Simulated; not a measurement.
## Run report: YNiGe₃, single-point calculation

YNiGe₃ (Cmmm, 10 atoms in the cell), computed with DFT PBEsol, scalar-relativistic, plane waves, PAW, no spin polarisation.

The structure derives from a Materials Project entry. It belongs to a series of runs on one base structure; here: the database's cell and atoms. Figures and captions count atoms from 1; the log counts them from 0 in places.

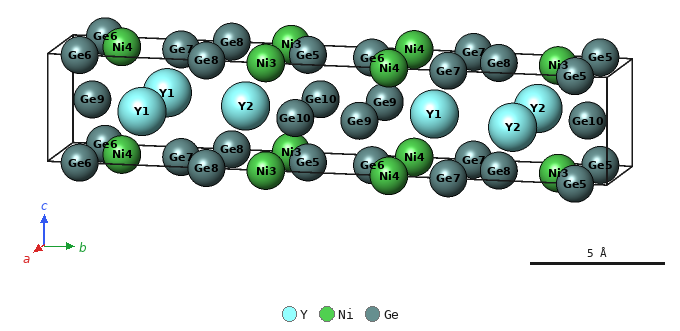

Fig. 1: The structure (spheres-only view of the cell 2 times as large as that of the calculation, set on its symmetry axes, seen slightly off an axis; atoms are numbered from 1 in the order of the input).

Key numbers

| quantity | value |
| --- | --- |
| outcome | converged |
| space group (tolerance 0.01 Å) | Cmmm (65) |
| electrons treated | 142 |
| free energy | −44727.6588 eV |
| Fermi energy | 12.734 eV |
| gap on the k-point mesh | none (metallic) |
| pressure | −1.98 GPa |
| largest force (length of the vector) | 0.072 eV/Å |
| hardware | 2 threads of Intel Xeon @ 2.50GHz (Skylake/Cascade Lake), 192 GiB of memory available, shared host |
| wall time | 2.2 min (CPU time 4.3 min) |
| peak memory | 1.9 GiB |

Remarks

The run has no spin polarisation, so a magnetic state may lie lower.

Input file
```yaml
crystal:
  lattice:
    - [2.03309038, -10.7541243884, 0.0]
    - [2.03309038, 10.7541243884, 0.0]
    - [0.0, 0.0, 4.08783135]
  atoms:
    - { symbol: "Y", position: [0.83127727, 0.16872273, 0.5] }
    - { symbol: "Y", position: [0.16872273, 0.83127727, 0.5] }
    - { symbol: Ni, position: [0.60998825, 0.39001175, 0.0] }
    - { symbol: Ni, position: [0.39001175, 0.60998825, 0.0] }
    - { symbol: Ge, position: [0.05731676, 0.94268324, 0.0] }
    - { symbol: Ge, position: [0.94268324, 0.05731676, 0.0] }
    - { symbol: Ge, position: [0.28385384, 0.71614616, 0.0] }
    - { symbol: Ge, position: [0.71614616, 0.28385384, 0.0] }
    - { symbol: Ge, position: [0.44270686, 0.55729314, 0.5] }
    - { symbol: Ge, position: [0.55729314, 0.44270686, 0.5] }
basis:
  ecutwfc: 420
kpoints:
  mp_grid: { grid: [10, 10, 10] }
hamiltonian:
  xc: pbesol
scf:
  occupations: { method: gaussian, width: 0.1 }
output:
  forces: true
  stress: true
  eigenvalues: true
  populations: true
```

Launched with:
```bash
dft run input.yaml --threads 2 --pin off --max-ram 5120MiB --backend cpu --events-out ev --progress --plain --runs-dir out
```

Output
```
basis.fft_grid_basis auto: the FFT boxes are laid along the combinations [[1, 1, 0], [0, 1, 0], [0, 0, 1]] of the cell's own vectors, 4.066, 10.945 and 4.088 Å long. The dense box has 30×75×30 points. Along the cell's own vectors, as sized, it would have 75×75×30, 2.50 times as many. Of the 8 symmetry operations that the crystal satisfies within crystal.symmetry.tolerance (time reversal apart; of a slab, those that keep its plane) the dense box along the cell's own vectors carries 8, and the one as laid loses 4 of those. basis.fft_grid_basis: typed keeps the cell's own vectors: state it where this run's energies or levels are differenced outside the engine with another run's, or held beside a run that keeps those vectors.
Engine: dft, x86_64-unknown-linux-gnu
Pseudopotentials: kind: paw
Pseudopotential: Y, paw, valence charge 11, recommended cutoff 420 eV (normal), Y.paw
Pseudopotential: Ni, paw, valence charge 18, recommended cutoff 420 eV (normal), Ni.paw
Pseudopotential: Ge, paw, valence charge 14, recommended cutoff 420 eV (normal), Ge.paw
Functional definition: PBEsol
  exchange = pbesol_x
  correlation = pbesol_c
Crystal: 10 atoms, lattice volume = 178.754 Å³
Basis set: ecut = 420 eV, 3505 PW (Γ), FFT grids on a1+a2, a2, a3, exchange–correlation on 60×150×60 points (8 copies of the dense FFT grid, shifted against one another)
Bands: 86, of which v1, the nominal top of the filled ones, is band 71 counted from 1 (70 counted from 0)
Symmetry: 8 space group operations
Space group: Cmmm (ITA 65), of the structure as read, at distance tolerance 5.6e-5 Å
k-points: 186 of 1000
Non-local potential: Y, projectors of the file, l = 0: 3, l = 1: 2, l = 2: 2, l = 3: 1
Non-local potential: Ni, projectors of the file, l = 0: 3, l = 1: 2, l = 2: 3, l = 3: 1
Non-local potential: Ge, projectors of the file, l = 0: 2, l = 1: 2, l = 2: 3, l = 3: 1
PAW form: soft (Blöchl's): semilocal exchange-correlation on the pseudo side does not see the compensation charge
PAW frozen core: Y, regenerated for the run's functional, and the local potential with it (the file was generated under x = pbe(κ = 0.804, μ = 0.2195149727645171), c = pbe(β = 0.06672455060314922))
PAW frozen core: Ni, regenerated for the run's functional, and the local potential with it (the file was generated under x = pbe(κ = 0.804, μ = 0.2195149727645171), c = pbe(β = 0.06672455060314922))
PAW frozen core: Ge, regenerated for the run's functional, and the local potential with it (the file was generated under x = pbe(κ = 0.804, μ = 0.2195149727645171), c = pbe(β = 0.06672455060314922))
PAW one-centre angular grid: Y, 590 points (default); XC on 64 Gauss nodes
PAW one-centre angular grid: Ni, 590 points (default); XC on 64 Gauss nodes
PAW one-centre angular grid: Ge, 590 points (default); XC on 64 Gauss nodes
Initial density: superposition of atomic densities (neutral atoms: chi_scale 0, normalization atom), corrected by the library's trained network
Initial wavefunctions: pseudopotential atomic-orbital guess
Functional: x = pbesol(κ = 0.804, μ = 0.12345679012345678), c = pbesol(β = 0.046)
SCF iter   1: F=—  HF=-44727.674276 eV  |F-HF|=—  |Δ(HF+E_count)|=         —  Δρ=5.83e-3  dr2=8.67e-2  ethr=1.77e-3  ⟨swp⟩=5.8  Hψ=54633  notcnv=0  defer=109
preconditioner: auto → Kerker (q_TF=auto, 2.626 Å⁻¹)  [metal: Δε(μ)=0.004 eV  Ē_g=18.907 eV  σ=0.100 eV  W_gap=0.02  n_scr=62 (ndim 8)  ℏωp=30.7 eV  f_vac=0.001  D(μ)=2.36/eV (n_scr^D=6)]
SCF iter   2: F=—  HF=-44727.663958 eV  |F-HF|=—  |Δ(HF+E_count)|=   1.03e-2  Δρ=2.11e-3  dr2=3.68e-2  ethr=6.10e-5  ⟨swp⟩=2.4  Hψ=28812  notcnv=0  defer=176
SCF iter   3: F=—  HF=-44727.660599 eV  |F-HF|=—  |Δ(HF+E_count)|=   3.36e-3  Δρ=1.01e-3  dr2=1.40e-2  ethr=2.59e-5  ⟨swp⟩=1.1  Hψ=14481  notcnv=0  defer=176
SCF iter   4: F=—  HF=-44727.658997 eV  |F-HF|=—  |Δ(HF+E_count)|=   1.60e-3  Δρ=3.56e-4  dr2=7.61e-4  ethr=9.89e-6  ⟨swp⟩=2.0  Hψ=18284  notcnv=0  defer=176
SCF iter   5: F=—  HF=-44727.658874 eV  |F-HF|=—  |Δ(HF+E_count)|=   1.23e-4  Δρ=2.06e-4  dr2=2.46e-4  ethr=5.36e-7  ⟨swp⟩=2.0  Hψ=22098  notcnv=0  defer=176
SCF iter   6: F=—  HF=-44727.658849 eV  |F-HF|=—  |Δ(HF+E_count)|=   2.48e-5  Δρ=7.77e-5  dr2=4.05e-5  ethr=1.73e-7  ⟨swp⟩=1.8  Hψ=15005  notcnv=0  defer=176
SCF iter   7: F=—  HF=-44727.658829 eV  |F-HF|=—  |Δ(HF+E_count)|=   1.96e-5  Δρ=3.57e-5  dr2=2.87e-6  ethr=2.86e-8  ⟨swp⟩=2.0  Hψ=22993  notcnv=0  defer=200
SCF iter   8: F=—  HF=-44727.658828 eV  |F-HF|=—  |Δ(HF+E_count)|=   1.58e-6  Δρ=1.27e-5  dr2=5.73e-7  ethr=2.02e-9  ⟨swp⟩=2.0  Hψ=25787  notcnv=0  defer=204
SCF iter   9: F=-44727.658828 eV  HF=-44727.658828 eV  |F-HF|=3.68e-8  |Δ(HF+E_count)|=   1.27e-7  Δρ=5.59e-6  dr2=8.58e-8  ethr=7.04e-11  ⟨swp⟩=7.5  Hψ=70144  notcnv=0
SCF 1 converged in 9 iterations: F = -44727.658828 eV  dr2 = 8.58e-8
  greatest PAW one-centre occupation: 1.001 electrons in one spin orbital (limit 2), on the Ni atom at site 3 (counted from 0), in its partial waves of l = 1
SCF converged after 9 iterations
Free energy (F): -44727.658828 eV
Harris-Foulkes:  -44727.658828 eV  (|F-HF|=3.68e-8)
Internal energy: -44727.646425 eV  (E = F + TS)
E sigma→0 (E₀):  -44727.652626 eV
Entropy (-TS):   -0.012403 eV (-1.240 meV/atom)
Fermi energy:    12.733846 eV
--- Per-component energies (eV) ---
  E_band       = -1489.495669
  E_kinetic    = 1856.922408
  E_local      = -24522.303278  (includes V_loc(G=0)·N_el)
  E_nonlocal   = 3897.206612
  E_hartree    = 10666.907395
  E_xc         = -969.924447
  E_vxc        = -1013.785068  (∫ρ·V_xc dr)
  E_paw        = -20614.463212  (= ΣΔE_a)
  E_vpaw       = -3041.340783  (= ΣTr[D̂ρ^β])
  E_aug_tail   = 0.002558  (compensation charges beyond the density's cutoff)
  E_ewald      = -15048.194202
  E_core_change = 6.199741  (= ΣΔE_core)
  E_smearing   = -0.012403  (= −TS)
  E_closure    = -0.000000  (closes the sum)
  Σ components = -44727.658828   (vs F -44727.658828, Δ=0.00e0)
--- Forces (eV/Å), atoms counted from 1 ---
  atom   1  Y      0.00000000     0.03495043     0.00000000
  atom   2  Y      0.00000000    -0.03495043     0.00000000
  atom   3  Ni     0.00000000    -0.02893948     0.00000000
  atom   4  Ni     0.00000000     0.02893948     0.00000000
  atom   5  Ge     0.00000000    -0.07241140     0.00000000
  atom   6  Ge     0.00000000     0.07241140     0.00000000
  atom   7  Ge     0.00000000     0.04002622     0.00000000
  atom   8  Ge     0.00000000    -0.04002622     0.00000000
  atom   9  Ge     0.00000000     0.06416875     0.00000000
  atom  10  Ge     0.00000000    -0.06416875     0.00000000
  max |Σ_I F_I| component: 0.00e0 eV/Å
--- Stress (GPa, compression-positive) ---
       -1.577397       0.000000       0.000000
        0.000000      -1.761092       0.000000
        0.000000       0.000000      -2.615073
  P = ⅓ Tr σ = -1.9845 GPa (-19.845 kbar)
--- Band table (eV; the first three rows and the last of 186) ---
  k-point 0: bands = ["-90.4903", "-90.4903", "-51.0838", "-51.0837", "-51.0640", "-51.0640", "-50.9987", "-50.9987", "-29.7507", "-29.7457", "-11.9685", "-11.9550", "-11.9404", "-11.9095", "-11.9050", "-11.9040", "-11.8952", "-11.8952", "-11.8364", "-11.8303", "-11.8202", "-11.8167", "-11.8124", "-11.8052", "-11.8050", "-11.7560", "-11.7552", "-11.7543", "-11.7495", "-11.7484", "-11.7481", "-11.7313", "-11.7217", "-11.6638", "-11.6429", "-11.6227", "-11.6130", "-11.6096", "-11.5854", "-11.5641", "-9.8830", "-9.7927", "-9.7917", "-9.7684", "-9.7529", "-9.7291", "0.1918", "1.5614", "2.1254", "5.4822", "5.9109", "7.2816", "7.2931", "8.6302", "8.6866", "9.3004", "9.4165", "9.5007", "9.7696", "10.0445", "10.3205", "10.3614", "10.3624", "10.7793", "11.1683", "11.3859", "11.6574", "11.7439", "11.8325", "12.2126", "12.4745", "12.6882", "14.0951", "14.7437", "15.2145", "15.2190", "15.4045", "15.4121", "15.4830", "15.8443", "15.9840", "16.0371", "16.1278", "16.6348", "16.6965", "17.1124"]
  k-point 1: bands = ["-90.4903", "-90.4903", "-51.0838", "-51.0837", "-51.0640", "-51.0640", "-50.9987", "-50.9987", "-29.7503", "-29.7452", "-11.9668", "-11.9504", "-11.9360", "-11.9078", "-11.9045", "-11.9026", "-11.8944", "-11.8944", "-11.8378", "-11.8312", "-11.8201", "-11.8185", "-11.8144", "-11.8047", "-11.8046", "-11.7604", "-11.7574", "-11.7541", "-11.7536", "-11.7498", "-11.7459", "-11.7310", "-11.7228", "-11.6658", "-11.6433", "-11.6235", "-11.6128", "-11.6092", "-11.5849", "-11.5637", "-9.8804", "-9.8041", "-9.7914", "-9.7793", "-9.7505", "-9.7277", "0.2767", "1.6061", "2.2103", "5.5459", "5.5982", "7.1032", "7.3200", "8.6838", "8.7400", "9.3090", "9.4084", "9.6002", "9.8488", "10.0624", "10.2836", "10.3357", "10.3615", "10.4054", "11.1801", "11.3144", "11.3341", "11.8126", "11.8999", "12.2325", "12.8436", "12.9482", "13.8281", "14.5903", "14.8035", "15.0240", "15.4770", "15.4790", "15.6180", "15.7060", "15.9117", "16.0655", "16.6989", "16.7636", "16.7741", "17.1383"]
  k-point 2: bands = ["-90.4903", "-90.4903", "-51.0837", "-51.0837", "-51.0640", "-51.0640", "-50.9987", "-50.9987", "-29.7491", "-29.7441", "-11.9619", "-11.9369", "-11.9230", "-11.9104", "-11.8985", "-11.8955", "-11.8923", "-11.8919", "-11.8418", "-11.8336", "-11.8239", "-11.8205", "-11.8197", "-11.8036", "-11.8032", "-11.7753", "-11.7675", "-11.7604", "-11.7544", "-11.7513", "-11.7396", "-11.7303", "-11.7257", "-11.6714", "-11.6441", "-11.6256", "-11.6123", "-11.6081", "-11.5838", "-11.5627", "-9.8734", "-9.8361", "-9.8091", "-9.7867", "-9.7442", "-9.7238", "0.5288", "1.7269", "2.4619", "4.8524", "5.7176", "6.5735", "7.4421", "8.8031", "8.8908", "9.3296", "9.4327", "9.5587", "9.8610", "10.0815", "10.1307", "10.2490", "10.2561", "10.2883", "10.8873", "11.2295", "11.2489", "11.9867", "12.1280", "12.2791", "13.0312", "13.2161", "13.3630", "14.1767", "14.5158", "14.6591", "15.3906", "15.4962", "15.7445", "15.7645", "16.0787", "16.3268", "16.4090", "16.6776", "16.6848", "17.5248"]
  k-point 185: bands = ["-90.4902", "-90.4902", "-51.0837", "-51.0837", "-51.0642", "-51.0642", "-50.9987", "-50.9987", "-29.7459", "-29.7411", "-11.9379", "-11.9322", "-11.8844", "-11.8841", "-11.8601", "-11.8598", "-11.8597", "-11.8558", "-11.8554", "-11.8553", "-11.8546", "-11.8494", "-11.8456", "-11.8412", "-11.8186", "-11.7982", "-11.7980", "-11.7687", "-11.7564", "-11.7557", "-11.7335", "-11.7286", "-11.7075", "-11.7019", "-11.6461", "-11.6308", "-11.6109", "-11.6051", "-11.5809", "-11.5604", "-9.9195", "-9.8842", "-9.8535", "-9.7769", "-9.7281", "-9.7135", "2.0284", "2.1266", "2.3513", "3.9828", "4.3506", "6.1632", "8.0240", "8.5891", "8.9694", "9.2772", "9.6219", "9.7678", "9.8229", "9.9860", "9.9940", "9.9980", "10.1560", "10.1969", "10.8195", "11.0173", "11.3614", "11.8839", "12.0614", "12.9015", "12.9204", "12.9869", "13.0803", "13.2809", "13.8045", "14.2433", "14.9208", "15.3019", "15.6089", "15.6653", "15.9648", "16.4703", "16.4770", "16.7334", "16.7762", "17.0873"]
--- Löwdin populations: 10 sites ---
  site symbol       q [e]
     0      Y     10.6503
     1      Y     10.6503
     2     Ni     17.4753
     3     Ni     17.4753
     4     Ge     14.1502
     5     Ge     14.1502
     6     Ge     14.3064
     7     Ge     14.3064
     8     Ge     14.1483
     9     Ge     14.1483
  spilling = 0.003795 (of n_electrons = 142.000000)
```

File populations.tsv
```
# site	symbol	l	j	q
# orbitals = lowdin
# n_electrons = 142.000000
# spilling = 0.003795
0	Y	0_4S	-	1.967015
0	Y	0_5S	-	0.399895
0	Y	1_4P	-	5.981534
0	Y	2_4D	-	2.301847
1	Y	0_4S	-	1.967015
1	Y	0_5S	-	0.399895
1	Y	1_4P	-	5.981534
1	Y	2_4D	-	2.301847
2	Ni	0_3S	-	1.985385
2	Ni	0_4S	-	0.536629
2	Ni	1_3P	-	5.993529
2	Ni	2_3D	-	8.959801
3	Ni	0_3S	-	1.985385
3	Ni	0_4S	-	0.536629
3	Ni	1_3P	-	5.993529
3	Ni	2_3D	-	8.959801
4	Ge	0_4S	-	1.420275
4	Ge	1_4P	-	2.732776
4	Ge	2_3D	-	9.997158
5	Ge	0_4S	-	1.420275
5	Ge	1_4P	-	2.732776
5	Ge	2_3D	-	9.997158
6	Ge	0_4S	-	1.341929
6	Ge	1_4P	-	2.968470
6	Ge	2_3D	-	9.995969
7	Ge	0_4S	-	1.341929
7	Ge	1_4P	-	2.968470
7	Ge	2_3D	-	9.995969
8	Ge	0_4S	-	1.418345
8	Ge	1_4P	-	2.732814
8	Ge	2_3D	-	9.997164
9	Ge	0_4S	-	1.418345
9	Ge	1_4P	-	2.732814
9	Ge	2_3D	-	9.997164
```

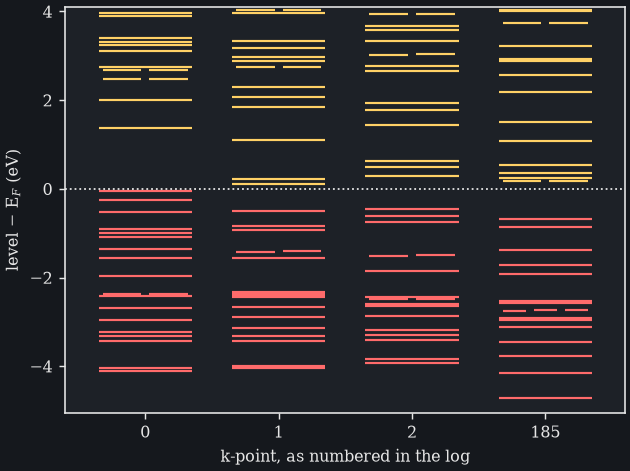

Fig. 2: Kohn–Sham levels near the Fermi level (dotted) at the few k-points that the log prints; levels within 0.02 eV of each other stand side by side. The system is metallic on the full mesh.
